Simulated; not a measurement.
# How fast a defect catches a hole: V_C(2) in CaC₂

A C vacancy (V_C(2)) in CaC₂ (C2/m), in a supercell of 48 atoms. It takes up a hole and goes from charge 0 to +1, without light: the energy goes into the lattice (r²SCAN curves).

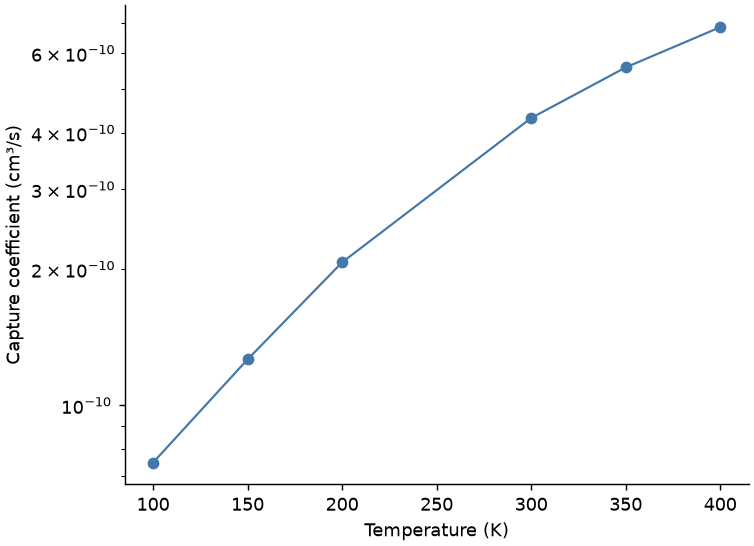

At 300 K the coefficient is 4.3 × 10⁻¹⁰ cm³/s. With 1 × 10¹⁶ such defects per cm³ a free hole would last about 2.3 × 10⁻⁷ s if nothing else caught it; capture with light isn't counted. From 100 to 400 K it changes by a factor of 9.2, upwards, as is usual for capture by vibrations. The rate allows for one effective coordinate of the defect and for a long-range polar vibration of the host, which can carry much of it. In r²SCAN each capture sets 1.33 eV free, which goes into vibrations. Such rates depend exponentially on the curves, so errors of a power of ten are common. Whether CaC₂ takes this structure at room conditions isn't tested here.

Unless a measurement is named, the values are calculated.

Wall times in the study that this comes from, which may hold more runs than are used here, all on 4 threads of Intel Xeon 6975P-C (Granite Rapids), shared host:

| run | level | formula | atoms | charge | k-mesh | cutoff | runs | wall time |
| --- | --- | --- | --- | --- | --- | --- | --- | --- |
| SCF | r2SCAN | CaC2 | 6 | 0 | 8×8×4 | 500 eV | 1 | 1.9 s |
| SCF | r2SCAN | CaC2 | 48 | 0 | 1×1×1 | 500 eV | 2 | 2.6 to 5.2 s each |
| relaxation of atoms | r2SCAN | CaC2 | 48 | 0 | 1×1×1 | 500 eV | 3 | 8.7 to 17 s each |
| relaxation of atoms | r2SCAN, spin-polarised | Ca16C31 | 47 | 0 to +1 | 1×1×1 | 500 eV | 2 | 49 s to 2.5 min each |
| relaxation of atoms | r2SCAN | Ca16C31 | 47 | 0 | 1×1×1 | 500 eV | 1 | 31 s |
| SCF and fields at the nuclei, from a saved state | r2SCAN, spin-polarised | Ca16C31 | 47 | 0 to +1 | 1×1×1 | 500 eV | 2 | 9.6 to 10 s each |
| SCF, from a saved state | r2SCAN | Ca16C31 | 47 | 0 | 1×1×1 | 500 eV | 2 | 3 to 7.7 s each |
| SCF and bands | r2SCAN | CaC2 | 6 | 0 | 8×8×4 | 500 eV | 2 | 6.6 to 6.9 s each |
| SCF, from a saved state | r2SCAN, spin-polarised | Ca16C31 | 47 | 0 to +1 | 1×1×1 | 500 eV to 820 eV | 20 | 4.3 to 37 s each |
| SCF | r2SCAN, spin-polarised | Ca16C31 | 47 | 0 | 1×1×1 | 820 eV | 1 | 44 s |
| SCF and states at listed k-points, from a saved state | r2SCAN | CaC2 | 6 | 0 | 8×8×4 | 500 eV | 1 | 1.5 s |
| capture-carriers (post-processing) | r2SCAN | Ca16C31 | 47 | +1 | – | – | 1 | 0.3 s |

Each time is that of one step. Some steps read the files of earlier runs, which need not all be listed here.
